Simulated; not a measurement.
# CH₃+ (singlet): one geometry, many settings at distance C1–H4 = 0.985 Å

What do other methods and options give for CH₃+ (singlet) at this geometry, and how long do they take?

Method: the settings change from run to run; program: unnamed code, Gaussian basis.

13 further runs of the same task are left out: 6 that didn't finish, 7 set aside as unsound or not needed.

**1. The system**

The geometry derives from a PBE0/def2-TZVP stationary point (not a proven minimum). One bond is set to the value named and the two fragments are kept rigid.

4 atoms, charge 1, spin multiplicity 1.

Atoms are counted from 1 here; the program's logs count them from 0.

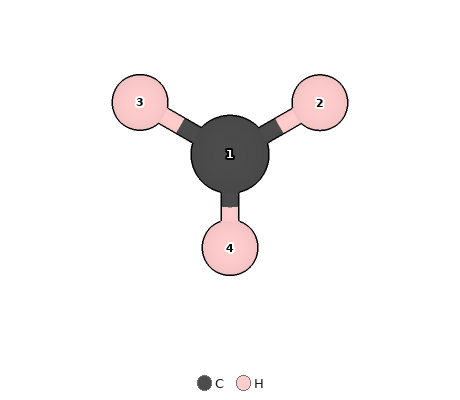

The geometry (carbon dark grey, hydrogen pink); atoms are numbered from 1 in the order of the file.

**2. MP2 on RHF/STO-3G**

in.yaml

```yaml
crystal:
  periodic: [false, false, false]
  atoms:
    - {symbol: C, position_ang: [-0.003548, -0.006330, 0.000020]}
    - {symbol: H, position_ang: [1.089604, 0.007567, -0.000213]}
    - {symbol: H, position_ang: [-0.562160, 0.933414, -0.002782]}
    - {symbol: H, position_ang: [-0.485164, -0.865553, 0.002755]}
basis:
  gaussian: {orbitals: STO-3G}
total_charge: 1
magnetization: {spin_polarized: false}
correlation: {method: mp2, electrons: outside_noble_gas}
scf: {lower_state_search: off}
output: {forces: true}
```

Command:

```console
dft run in.yaml --threads 1 --pin off --events-out ev --progress --plain --max-ram 2393MiB
```

Log:

```text
Functional definition: HF
  name "HF"
  cite "Fock, Z. Phys. 61, 126 (1930) doi:10.1007/BF01340294"
  parent pbe
  exchange = exact_x
  correlation = 0
these checks for a lower state are left out or cut short: starts, cluster_reference, orbital_swaps, neighbouring_geometries, increment
100 factors; integrals over basis functions are off by at most 9.1e-6 eV
mean field evaluation 1: about -1054.5269 eV, gradient 6.9e0 eV
mean field evaluation 2: about -1054.5283 eV, gradient 6.9e0 eV
mean field evaluation 4: about -1054.7181 eV, gradient 2.3e-1 eV
mean field evaluation 8: about -1054.7182 eV, gradient 5.4e-6 eV
mean field -1054.71817625 eV, -38.7601780637 hartree, gradient 5.4e-6 eV, S^2 0.000000; 0 other end points of the search recorded, 0 dependent functions left out
1 core orbitals not correlated: weight in the atoms' cores, before any rotation towards them, 1.000 or more for the frozen orbitals, at most 0.000 for the correlated occupied ones
reference -1054.71817625 eV, -38.7601780637 hartree; 3, 3 occupied and 4, 4 virtual orbitals, 100 factors
second order -1.05209072 eV of doubles, -0.00000000 eV of singles
the calculation of the forces begins
Total energy: -1055.77026697 eV, -38.7988416844 hartree
Atom 0 at    -0.003548    -0.006330     0.000020 Å, force     3.343499     5.964940    -0.018986 eV/Å
Atom 1 at     1.089604     0.007567    -0.000213 Å, force     1.769362     0.056748    -0.000483 eV/Å
Atom 2 at    -0.562160     0.933414    -0.002782 Å, force    -0.874942     1.538934    -0.004596 eV/Å
Atom 3 at    -0.485164    -0.865553     0.002755 Å, force    -4.237919    -7.560623     0.024065 eV/Å
Dipole moment:     0.012831     0.022891    -0.000073 e Å
Checks for a lower state left out: starts, cluster_reference, orbital_swaps, neighbouring_geometries, increment
```

It took 0.06 s on 1 thread of Intel Xeon Platinum 8488C, shared host.

**3. MP2 on UHF/cc-pVDZ**

in.yaml, as its differences from that of step 2:

```diff
@@ -8,7 +8,5 @@
 basis:
-  gaussian: {orbitals: STO-3G}
+  gaussian: {orbitals: cc-pVDZ}
 total_charge: 1
-magnetization: {spin_polarized: false}
-correlation: {method: mp2, electrons: outside_noble_gas}
-scf: {lower_state_search: off}
-output: {forces: true}
+magnetization: {spin_polarized: true, initial_magnetization: 0}
+correlation: {method: mp2, electrons: valence}
```

The command is unchanged.

Log:

```text
Functional definition: HF
  name "HF"
  cite "Fock, Z. Phys. 61, 126 (1930) doi:10.1007/BF01340294"
  parent pbe
  exchange = exact_x
  correlation = 0
259 factors; integrals over basis functions are off by at most 1.1e-3 eV
mean field evaluation 1: about -1066.9549 eV, gradient 9.1e0 eV
mean field evaluation 2: about -1066.9538 eV, gradient 9.1e0 eV
mean field evaluation 4: about -1067.4021 eV, gradient 4.1e-1 eV
mean field evaluation 8: about -1067.4034 eV, gradient 3.2e-7 eV
mean field -1067.40335254 eV, -39.2263496938 hartree, gradient 7.9e-7 eV, S^2 0.000000; 0 other end points of the search recorded, 0 dependent functions left out
1 core orbitals not correlated: weight in the atoms' cores, before any rotation towards them, 1.000 or more for the frozen orbitals, at most 0.000 for the correlated occupied ones
reference -1067.40335254 eV, -39.2263496938 hartree; 3, 3 occupied and 25, 25 virtual orbitals, 259 factors
second order -2.83732483 eV of doubles, -0.00000000 eV of singles
Total energy: -1070.24067737 eV, -39.3306194580 hartree
```

Run time: 0.09 s. Hardware: 1 thread of Intel Xeon Platinum 8488C, shared host.

From the report: ⟨S²⟩ of the determinant 0.000 (pure singlet: 0.00).

**4. CCSDT on UHF/6-31++G****

in.yaml, as its differences from that of step 3:

```diff
@@ -8,5 +8,5 @@
 basis:
-  gaussian: {orbitals: cc-pVDZ}
+  gaussian: {orbitals: "6-31++G**"}
 total_charge: 1
 magnetization: {spin_polarized: true, initial_magnetization: 0}
-correlation: {method: mp2, electrons: valence}
+correlation: {method: ccsdt, electrons: outside_noble_gas, diis_vectors: 4}
```

The command is unchanged.

Log, shortened:

```text
Functional definition: HF
  name "HF"
  cite "Fock, Z. Phys. 61, 126 (1930) doi:10.1007/BF01340294"
  parent pbe
[...]
619 factors; integrals over basis functions are off by at most 2.1e-7 eV
[...]
mean field -1067.47608397 eV, -39.2290225245 hartree, gradient 2.5e-6 eV, S^2 0.000000; 0 other end points of the search recorded, 0 dependent functions left out
1 core orbitals not correlated: weight in the atoms' cores, before any rotation towards them, 1.000 or more for the frozen orbitals, at most 0.000 for the correlated occupied ones
reference -1067.47608397 eV, -39.2290225245 hartree; 3, 3 occupied and 33, 33 virtual orbitals, 619 factors
second order -2.99191176 eV of doubles, -0.00000000 eV of singles
cycle   1  -3.43833677 eV  change   -4.5e-1 eV  update   3.9e-2
[...]
cycle  11  -3.63523353 eV  change    3.2e-7 eV  update   5.6e-7
Total energy: -1071.11131749 eV, -39.3626148926 hartree
```

It took 1.7 s on 1 thread of Intel Xeon Platinum 8488C, shared host.

From the report: ⟨S²⟩ of the determinant 0.000 (pure singlet: 0.00); correlation -3.6352 eV; T1 0.004; largest double amplitude 0.06.

**5. CCSDT/def2-mTZVP**

in.yaml, as its differences from that of step 4:

```diff
@@ -8,5 +8,6 @@
 basis:
-  gaussian: {orbitals: "6-31++G**"}
+  gaussian: {orbitals: def2-mTZVP}
 total_charge: 1
 magnetization: {spin_polarized: true, initial_magnetization: 0}
-correlation: {method: ccsdt, electrons: outside_noble_gas, diis_vectors: 4}
+hamiltonian: {xc: {name: PBE}, pseudopotentials: {relativity: none}}
+correlation: {method: ccsdt, electrons: valence}
```

Same command.

Log, shortened:

```text
Functional definition: PBE
  name "PBE"
  cite "Perdew, Burke & Ernzerhof, Phys. Rev. Lett. 77, 3865 (1996) doi:10.1103/PhysRevLett.77.3865"
  parent pbe
[...]
478 factors; integrals over basis functions are off by at most 1.9e-7 eV
[...]
mean field -1072.28491304 eV, -39.4057437333 hartree, gradient 7.6e-7 eV, S^2 0.000000; 0 other end points of the search recorded, 0 dependent functions left out
1 core orbitals not correlated: weight in the atoms' cores, before any rotation towards them, 1.000 or more for the frozen orbitals, at most 0.000 for the correlated occupied ones
reference -1067.42002673 eV, -39.2269624591 hartree; 3, 3 occupied and 24, 24 virtual orbitals, 478 factors
second order -2.73240991 eV of doubles, -0.11553510 eV of singles
cycle   1  -3.19862751 eV  change   -3.5e-1 eV  update   3.8e-2
[...]
cycle  11  -3.38074313 eV  change   -6.1e-7 eV  update   3.5e-7
Total energy: -1070.80076986 eV, -39.3512024776 hartree
```

Run time: 1.1 s. Hardware: 1 thread of Intel Xeon Platinum 8488C, shared host.

From the report: ⟨S²⟩ of the determinant 0.000 (pure singlet: 0.00); correlation -3.3807 eV; T1 0.009; largest double amplitude 0.06. The orbitals are Kohn-Sham ones, so correlation energy and T1 don't compare with those on Hartree-Fock orbitals.

**6. BCCD on UHF/def2-TZVP**

in.yaml, as its differences from that of step 5:

```diff
@@ -8,6 +8,6 @@
 basis:
-  gaussian: {orbitals: def2-mTZVP}
+  gaussian: {orbitals: def2-TZVP}
 total_charge: 1
 magnetization: {spin_polarized: true, initial_magnetization: 0}
-hamiltonian: {xc: {name: PBE}, pseudopotentials: {relativity: none}}
-correlation: {method: ccsdt, electrons: valence}
+correlation: {method: bccd, electrons: valence}
+output: {forces: true}
```

Launched as before.

Log, shortened:

```text
Functional definition: HF
  name "HF"
  cite "Fock, Z. Phys. 61, 126 (1930) doi:10.1007/BF01340294"
  parent pbe
[...]
346 factors; integrals over basis functions are off by at most 1.4e-3 eV
[...]
mean field -1067.77031069 eV, -39.2398351571 hartree, gradient 2.7e-6 eV, S^2 0.000000; 0 other end points of the search recorded, 0 dependent functions left out
1 core orbitals not correlated: weight in the atoms' cores, before any rotation towards them, 1.000 or more for the frozen orbitals, at most 0.000 for the correlated occupied ones
reference -1067.77031069 eV, -39.2398351571 hartree; 3, 3 occupied and 45, 45 virtual orbitals, 346 factors
second order -3.36574572 eV of doubles, -0.00000000 eV of singles
cycle   1  -3.82989239 eV  change   -4.6e-1 eV  update   3.8e-2
[...]
cycle   8  -3.97638006 eV  change    2.4e-6 eV  update   2.0e-6
[...]
Total energy: -1071.74669075 eV, -39.3859644290 hartree
Atom 0 at    -0.003548    -0.006330     0.000020 Å, force     2.464614     4.396973    -0.013995 eV/Å
Atom 1 at     1.089604     0.007567    -0.000213 Å, force    -0.078218     0.044333    -0.000123 eV/Å
Atom 2 at    -0.562160     0.933414    -0.002782 Å, force     0.078637    -0.043587     0.000121 eV/Å
Atom 3 at    -0.485164    -0.865553     0.002755 Å, force    -2.465032    -4.397720     0.013998 eV/Å
Dipole moment:     0.007248     0.012931    -0.000041 e Å
```

Run time: 1.9 s. Hardware: 1 thread of Intel Xeon Platinum 8488C, shared host.

From the report: ⟨S²⟩ of the determinant 0.000 (pure singlet: 0.00); correlation -3.9764 eV; largest double amplitude 0.05.

**7. All runs side by side**

Where basis and cores are those of an earlier FCI/cc-pVDZ run (-1070.9304 eV), and the state is the same kind, the miss against it is given.

| level | correlated | functions | energy (eV) | from FCI (meV) | time |
| --- | --- | --- | --- | --- | --- |
| MP2 on RHF/STO-3G | outside noble gas | 8 | -1055.7703 |  | 0.06 s |
| MP2 on UHF/cc-pVDZ | valence | 29 | -1070.2407 | 689.8 | 0.09 s |
| CCSDT on UHF/6-31++G** | outside noble gas | 37 | -1071.1113 |  | 1.7 s |
| CCSDT/def2-mTZVP (on PBE orbitals) | valence | 28 | -1070.8008 |  | 1.1 s |
| BCCD on UHF/def2-TZVP | valence | 49 | -1071.7467 |  | 1.9 s |

**8. What came out**

| quantity | value |
| --- | --- |
| runs | 5 |
| quickest | MP2 on RHF/STO-3G, 0.06 s |
| slowest | BCCD on UHF/def2-TZVP, 1.9 s |

In words: Total energies in different bases, with other cores or another treatment of relativity can't be set against each other. BCCD on UHF/def2-TZVP took 32 times as long as MP2 on RHF/STO-3G; the jobs differ in more than the method.
